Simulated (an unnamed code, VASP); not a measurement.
**Cross-check of MgBr2 between VASP and the unnamed code**

Aim: how closely do two programs agree when they are given the same cell, functional and k mesh?

Method: plane waves, with VASP 6.6.1 beside it; single point at LDA, in the unnamed code.

The database entry behind the starting cell has ideal inner coordinates that were not refined, so it need not match the best structure at ambient conditions.

**1. The structure**

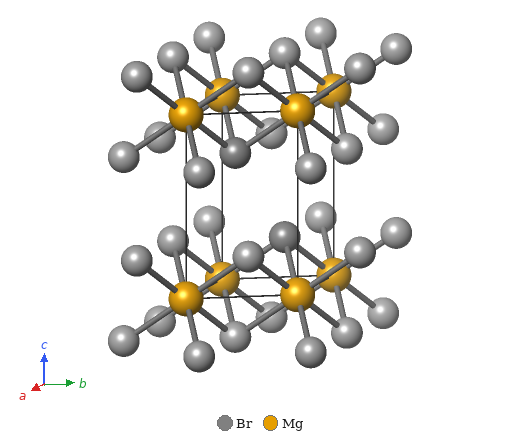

The starting structure, seen slightly off an axis (bromine grey, magnesium orange). Some periodic images of atoms are drawn too.

**2. The unnamed code: single point, LDA**

The unnamed code runs on its default PAW (the set named soft_2) files.

With cell and atoms fixed, the geometry can't cause a difference; cores, projectors, grids and the points listed under the comparison can.

File input.yaml:

```yaml
crystal:
  lattice:
    - [3.81, 0.0, 0.0]
    - [-1.905, 3.2995567884, 0.0]
    - [0.0, 0.0, 6.26]
  atoms:
    - { symbol: Br, position: [0.6666666667, 0.3333333333, 0.75] }
    - { symbol: Br, position: [0.3333333333, 0.6666666667, 0.25] }
    - { symbol: Mg, position: [0.0, 0.0, 0.0] }
hamiltonian:
  xc: lda
  pseudopotentials: { kind: paw }
kpoints:
  mp_grid: { grid: [6, 6, 3] }
scf:
  occupations: { method: gaussian, width: 0.01 }
  n_extra_bands: 4
output:
  forces: true
  stress: true
  eigenvalues: true
```

The run is started by

```bash
dft run input.yaml --threads 2 --pin off --max-ram 4608MiB --backend cpu --events-out ev --progress --plain --runs-dir out
```

Numbers of over 12 decimals in the logs are rounded to 6 here.

The program printed:

```text
scf.n_extra_bands = 4 over 12 filled bands (N_el = 24.0): the run solves 16 bands
Engine: dft, aarch64-unknown-linux-gnu
Pseudopotentials: kind: paw
Pseudopotential: Br, paw, valence charge 7, recommended cutoff 420 eV (normal), Br.paw
Pseudopotential: Mg, paw, valence charge 10, recommended cutoff 420 eV (normal), Mg.paw
Functional definition: SPW92
  exchange = slater_x
  correlation = pw_c
Crystal: 3 atoms, lattice volume = 78.696 Å³
Basis set: ecut = 420 eV, 1521 PW (Γ)
Bands: 16, of which v1, the nominal top of the filled ones, is band 12 counted from 1 (11 counted from 0)
Symmetry: 12 space group operations
Space group: P-3m1 (ITA 164), of the structure as read, at distance tolerance 4.3e-5 Å
k-points: 17 of 108
Non-local potential: Br, projectors of the file, l = 0: 2, l = 1: 2, l = 2: 2
Non-local potential: Mg, projectors of the file, l = 0: 3, l = 1: 2, l = 2: 1
PAW form: soft (Blöchl's): semilocal exchange-correlation on the pseudo side does not see the compensation charge
PAW frozen core: Br, regenerated for the run's functional, and the local potential with it (the file was generated under x = pbe(κ = 0.804, μ = 0.219515), c = pbe(β = 0.066725))
PAW frozen core: Mg, regenerated for the run's functional, and the local potential with it (the file was generated under x = pbe(κ = 0.804, μ = 0.219515), c = pbe(β = 0.066725))
PAW one-centre angular grid: Br, 110 points (default); XC on 64 Gauss nodes
PAW one-centre angular grid: Mg, 110 points (default); XC on 64 Gauss nodes
Initial density: superposition of atomic densities (neutral atoms: chi_scale 0, normalization atom), corrected by the library's trained network
Initial wavefunctions: pseudopotential atomic-orbital guess
Functional: x = slater, c = lda
SCF iter   1: F=—  HF=-7293.802057 eV  |F-HF|=—  |Δ(HF+E_count)|=         —  Δρ=4.89e-3  dr2=8.66e-3  ethr=1.77e-3  ⟨swp⟩=8.2  Hψ=1644  notcnv=0
preconditioner: auto → Resta (q_TF=auto, 2.238 Å⁻¹)  ε∞=3.1  [insulator: Δε(μ)=3.920 eV  Ē_g=11.624 eV  σ=0.010 eV  W_gap=1.00  n_scr=22 (ndim 8)  ℏωp=16.7 eV  f_vac=0.025  D(μ)=0.00/eV (n_scr^D=0)  ε∞_Penn≈3.1]
SCF iter   2: F=—  HF=-7293.797646 eV  |F-HF|=—  |Δ(HF+E_count)|=   4.41e-3  Δρ=2.34e-3  dr2=2.69e-3  ethr=3.61e-5  ⟨swp⟩=2.0  Hψ=679  notcnv=0
SCF iter   3: F=—  HF=-7293.796982 eV  |F-HF|=—  |Δ(HF+E_count)|=   6.64e-4  Δρ=5.00e-4  dr2=1.61e-4  ethr=1.12e-5  ⟨swp⟩=2.6  Hψ=499  notcnv=0
SCF iter   4: F=—  HF=-7293.796967 eV  |F-HF|=—  |Δ(HF+E_count)|=   1.47e-5  Δρ=7.11e-5  dr2=4.99e-6  ethr=6.71e-7  ⟨swp⟩=1.4  Hψ=332  notcnv=0
SCF iter   5: F=—  HF=-7293.796968 eV  |F-HF|=—  |Δ(HF+E_count)|=   7.60e-7  Δρ=2.09e-5  dr2=5.04e-7  ethr=2.08e-8  ⟨swp⟩=2.0  Hψ=372  notcnv=0
SCF iter   6: F=-7293.796968 eV  HF=-7293.796968 eV  |F-HF|=6.02e-9  |Δ(HF+E_count)|=   2.68e-7  Δρ=3.81e-6  dr2=1.61e-8  ethr=4.17e-10  ⟨swp⟩=6.1  Hψ=1327  notcnv=0
SCF 1 converged in 6 iterations: F = -7293.796968 eV  dr2 = 1.61e-8
  greatest PAW one-centre occupation: 1.000 electrons in one spin orbital (limit 2), on the Mg atom at site 2 (counted from 0), in its partial waves of l = 0
SCF converged after 6 iterations
Free energy (F): -7293.796968 eV
Harris-Foulkes:  -7293.796968 eV  (|F-HF|=6.02e-9)
Internal energy: -7293.796968 eV  (E = F + TS)
E sigma→0 (E₀):  -7293.796968 eV
Fermi energy:    4.580377 eV
--- Per-component energies (eV) ---
  E_band       = -403.459987
  E_kinetic    = 344.484376
  E_local      = -2333.423704  (includes V_loc(G=0)·N_el)
  E_nonlocal   = 239.801853
  E_hartree    = 823.859983
  E_xc         = -551.862174
  E_vxc        = -247.934041  (∫ρ·V_xc dr)
  E_paw        = -4593.248527  (= ΣΔE_a)
  E_vpaw       = -54.108741  (= ΣTr[D̂ρ^β])
  E_aug_tail   = -0.000005  (compensation charges beyond the density's cutoff)
  E_ewald      = -1223.972271
  E_core_change = 0.563502  (= ΣΔE_core)
  E_smearing   = -0.000000  (= −TS)
  E_closure    = 0.000000  (closes the sum)
  Σ components = -7293.796968   (vs F -7293.796968, Δ=0.00e0)
--- Forces (eV/Å), atoms counted from 1 ---
  atom   1  Br     0.00000000    -0.00000000     0.49360576
  atom   2  Br    -0.00000000     0.00000000    -0.49360576
  atom   3  Mg    -0.00000000    -0.00000000     0.00000000
  max |Σ_I F_I| component: 5.55e-17 eV/Å
--- Stress (GPa, compression-positive) ---
       -2.275880       0.000000       0.000000
        0.000000      -2.275880       0.000000
        0.000000       0.000000      -3.323827
  P = ⅓ Tr σ = -2.6252 GPa (-26.252 kbar)
--- Band table (eV; the first three rows and the last of 17) ---
  k-point 0: bands = [... 8 lower, 2.1712, 2.5613, 2.5613, 2.6151, 6.5457, 8.3827, 11.4643, 11.4643]
  k-point 1: bands = [... 8 lower, 2.2463, 2.2463, 2.4824, 2.4824, 7.5457, 8.4005, 11.3032, 11.3032]
  k-point 2: bands = [... 8 lower, 1.6846, 1.9121, 2.4857, 2.5085, 7.6122, 9.2745, 10.3504, 11.5557]
  k-point 16: bands = [... 8 lower, -0.0468, 0.5578, 1.9163, 1.9163, 8.6360, 9.8359, 9.8359, 11.6827]
```

The job ended after 1.5 s (2 threads of Arm Neoverse N1, shared host; peak memory 0.29 GiB).

Reading the cycles: dr2 is the Hartree energy of the density residual (eV), the measure of convergence; HF is the Harris–Foulkes estimate of the energy, which meets the free energy F at convergence.

The run ends at a pressure of -2.63 GPa, with forces up to 0.49 eV/Å.

**3. VASP: single point, LDA**

The same cell, functional (in two slightly different forms), mesh and smearing now go to VASP, with its own data sets and cutoff.

Lines of VASP's logs that name or quote its potential files are left out.

File INCAR:

```
SYSTEM = MgBr2
PREC = Accurate
ENCUT = 400
EDIFF = 1E-07
NELM = 100
ISMEAR = 0
SIGMA = 0.01
LREAL = .FALSE.
ALGO = Normal
GGA = CA
NBANDS = 14
LORBIT = 11
LWAVE = .FALSE.
LCHARG = .FALSE.
KPAR = 2
```

File POSCAR:

```
MgBr2
1.0
    3.8100000000      0.0000000000      0.0000000000
   -1.9050000000      3.2995567884      0.0000000000
    0.0000000000      0.0000000000      6.2600000000
Br Mg
2 1
Direct
    0.6666666667      0.3333333333      0.7500000000
    0.3333333333      0.6666666667      0.2500000000
    0.0000000000      0.0000000000      0.0000000000
```

File KPOINTS:

```
Automatic mesh
0
Gamma
6 6 3
0 0 0
```

The projector-augmented-wave data sets are Br and Mg (PBE family, release 64).

The run is started by

```bash
mpirun -np 2 vasp_std
```

The program printed:

```text
[banner, memory and clock lines left out]
running    2 mpi-ranks, on    1 nodes
 distrk:  each k-point on    1 cores,    2 groups
 distr:  one band on    1 cores,    1 groups

 POSCAR found type information on POSCAR BrMg
 POSCAR found :  2 types and       3 ions
|                                                                             |
|               ----> ADVICE to this user running VASP <----                  |
|                                                                             |
|     You enforced a specific xc type in the INCAR file but a different       |
|     [... a line on the potential file left out ...]
|     I HOPE YOU KNOW WHAT YOU ARE DOING!                                     |
|                                                                             |

 LDA part: xc-table for (Slater(with rela. corr.)+CA(PZ))
 , standard interpolation
 POSCAR, INCAR and KPOINTS ok, starting setup
 FFT: planning ... GRIDC
 FFT: planning ... GRID_SOFT
 FFT: planning ... GRID
 WAVECAR not read
 entering main loop
       N       E                     dE             d eps       ncg     rms          rms(c)
DAV:   1     0.780426434285E+02    0.78043E+02   -0.56256E+03   476   0.760E+02
DAV:   2    -0.452894559882E+01   -0.82572E+02   -0.75762E+02   678   0.148E+02
DAV:   3    -0.107981907992E+02   -0.62692E+01   -0.62439E+01   620   0.476E+01
DAV:   4    -0.108552057195E+02   -0.57015E-01   -0.57008E-01   548   0.551E+00
DAV:   5    -0.108557155671E+02   -0.50985E-03   -0.50983E-03   644   0.525E-01    0.420E+00
DAV:   6    -0.106512214297E+02    0.20449E+00   -0.21602E-01   524   0.254E+00    0.249E+00
DAV:   7    -0.106142793291E+02    0.36942E-01   -0.99563E-02   554   0.169E+00    0.830E-01
DAV:   8    -0.106114494309E+02    0.28299E-02   -0.69242E-03   554   0.509E-01    0.582E-02
DAV:   9    -0.106113834341E+02    0.65997E-04   -0.37950E-04   602   0.149E-01    0.593E-02
DAV:  10    -0.106113790561E+02    0.43780E-05   -0.29133E-05   566   0.346E-02    0.269E-02
DAV:  11    -0.106113781459E+02    0.91017E-06   -0.47813E-06   584   0.137E-02    0.567E-03
DAV:  12    -0.106113778719E+02    0.27405E-06   -0.11032E-06   566   0.656E-03    0.345E-03
DAV:  13    -0.106113778711E+02    0.81980E-09   -0.43232E-08   388   0.133E-03
   1 F= -.10611378E+02 E0= -.10611378E+02  d E =-.843117E-57
```

Hardware: 2 MPI ranks of Intel Xeon 6975P-C (Granite Rapids), shared host.

From OUTCAR (step 3):

```text
ion  position               nearest neighbor table
   1  0.667  0.333  0.750-   3 2.70   3 2.70   3 2.70
   2  0.333  0.667  0.250-   3 2.70   3 2.70   3 2.70
   3  0.000  0.000  0.000-   1 2.70   2 2.70   2 2.70   1 2.70   1 2.70   2 2.70

  LATTYP: Found a hexagonal cell.
 ALAT       =     3.8100000000
 C/A-ratio  =     1.6430446194

 Subroutine GETGRP returns: Found 12 space group operations
 (whereof 12 operations were pure point group operations)

The static configuration has the point symmetry D_3d.

 Found     17 irreducible k-points:

   k-points           NKPTS =     17   k-points in BZ     NKDIM =     17   number of bands    NBANDS=     14

   dimension x,y,z NGX =    28 NGY =   28 NGZ =   42
   dimension x,y,z NGXF=    56 NGYF=   56 NGZF=   84

   ENCUT  =  400.0 eV  29.40 Ry    5.42 a.u.   6.21  6.21 10.21*2*pi/ulx,y,z

   NELECT =      16.0000    total number of electrons

 k-points in reciprocal lattice and weights: Automatic mesh
   0.00000000  0.00000000  0.00000000       0.009
   0.16666667  0.00000000  0.00000000       0.056
   0.33333333  0.00000000  0.00000000       0.056
   0.50000000  0.00000000  0.00000000       0.028
   0.16666667  0.16666667  0.00000000       0.056
   0.33333333  0.16666667  0.00000000       0.111
   0.33333333  0.33333333  0.00000000       0.019
   0.00000000  0.00000000  0.33333333       0.019
   0.16666667  0.00000000  0.33333333       0.056
[...]
-0.16666667  0.50000000  0.33333333       0.111
   0.33333333  0.33333333  0.33333333       0.037

 average (electrostatic) potential at core
       1 -63.6372       2 -63.6372       3 -39.3569

 E-fermi :   0.2412

 k-point     1 :       0.0000    0.0000    0.0000
  band No.  band energies     occupation
    ...
      4      -0.3162      2.00000
      5      -0.3162      2.00000
      6       0.0763      2.00000
      7       0.0763      2.00000
      8       0.1309      2.00000
      9       4.0802      0.00000
     10       5.8923      0.00000
     11       8.9666      0.00000
     12       8.9666      0.00000
     13       9.5298      0.00000
    ...

 k-point     2 :       0.1667    0.0000    0.0000
  band No.  band energies     occupation
    ...
      4      -1.2399      2.00000
      5      -0.8033      2.00000
      6      -0.5769      2.00000
      7       0.0001      2.00000
      8       0.0236      2.00000
      9       5.1462      0.00000
     10       6.7828      0.00000
     11       7.8586      0.00000
     12       9.0512      0.00000
     13       9.2747      0.00000
    ...

 k-point     3 :       0.3333    0.0000    0.0000
  band No.  band energies     occupation
    ...
      4      -2.4187      2.00000
      5      -1.8536      2.00000
      6      -0.9789      2.00000
      7      -0.3599      2.00000
      8      -0.2085      2.00000
      9       5.7337      0.00000
     10       6.5037      0.00000
     11       7.3018      0.00000
     12       9.1024      0.00000
     13       9.1374      0.00000
    ...

  Total       -1.1203271     -1.1203271     -1.6339816      0.0000000      0.0000000      0.0000000
  in kB      -22.8086995    -22.8086995    -33.2661721      0.0000000      0.0000000      0.0000000
  external PRESSURE =     -26.2945237 kB  Pullay stress =       0.0000000 kB

  energy-cutoff  :      400.00
  volume of cell :       78.70
      direct lattice vectors                 reciprocal lattice vectors
     3.810000000  0.000000000  0.000000000     0.262467192  0.151535504  0.000000000
    -1.905000000  3.299556788  0.000000000     0.000000000  0.303071007  0.000000000
     0.000000000  0.000000000  6.260000000     0.000000000  0.000000000  0.159744409

 POSITION                                       TOTAL-FORCE (eV/Angst)
 -----------------------------------------------------------------------------------
      1.90500      1.09985      4.69500        -0.000000      0.000000      0.483468
     -0.00000      2.19970      1.56500         0.000000     -0.000000     -0.483468
      0.00000      0.00000      0.00000         0.000000      0.000000      0.000000
 -----------------------------------------------------------------------------------
    total drift:                                0.000000     -0.000000     -0.000000

  FREE ENERGIE OF THE ION-ELECTRON SYSTEM (eV)
  ---------------------------------------------------
  free  energy   TOTEN  =       -10.6113778711 eV

  energy  without entropy=      -10.6113778711  energy(sigma->0) =      -10.61137787

 total charge
# of ion       s       p       d       tot
------------------------------------------
    1        1.602   3.242   0.012   4.856
    2        1.602   3.242   0.012   4.856
    3        0.136   0.119   0.035   0.291
--------------------------------------------------
tot          3.341   6.603   0.059  10.003

[... 3 further parts left out ...]
```

The run ends at a pressure of -2.63 GPa, with forces up to 0.48 eV/Å.

**4. Differences**

Known differences besides the PAW data sets themselves: the two LDA forms differ slightly; the data sets hold 24 valence electrons in the unnamed code (default PAW (the set named soft_2) files) and 16 in VASP; the cutoff is 420 eV in the unnamed code and 400 eV in VASP; the unnamed code makes its cores anew for this functional, VASP keeps those of its PBE data sets. Total energies have different zeros and are not compared.

Compared:

| quantity | unnamed code | VASP | difference |
| --- | --- | --- | --- |
| pressure (GPa) | -2.63 | -2.63 | 0.00 |
| gap on the k mesh (eV) | 3.931 | 3.949 | -0.019 |

Forces (eV/Å; atoms numbered as in POSCAR):

| atom | unnamed code x, y, z | VASP x, y, z |
| --- | --- | --- |
| Br1 | 0.000, 0.000, 0.494 | 0.000, 0.000, 0.483 |
| Br2 | 0.000, 0.000, -0.494 | 0.000, 0.000, -0.483 |
| Mg3 | 0.000, 0.000, 0.000 | 0.000, 0.000, 0.000 |

The forces differ by 4.8 meV/Å r.m.s., which is 2.1 % of the r.m.s. force of 0.23 eV/Å (both taken over all components). The unnamed code's pressure holds a Pulay correction of 0.02 GPa; VASP's holds none.

**5. Outcome**

| Property | Result |
| --- | --- |
| r.m.s. force difference (single point, LDA) | 2.1 % of the r.m.s. force |

What this shows: The r.m.s. force difference is 2.1 % of the r.m.s. force (single point, LDA), within the 3 % picked in this series as the mark of a large difference. Differences of this kind measure data sets and numerical settings, not the functional's error against experiment.

[Lines on the potential files, build, host, timing and source positions are cut from VASP's logs without a mark.]

[Logs are printed without paths, hosts, clocks, repeated set-up lines and the standing remarks that a program may print on its own settings, such as how far it seeks lower states.]

[Hosts, paths, dates, database ids (printed as entryN), source tags and the programs' standing remarks are cut or masked in the printed files.]
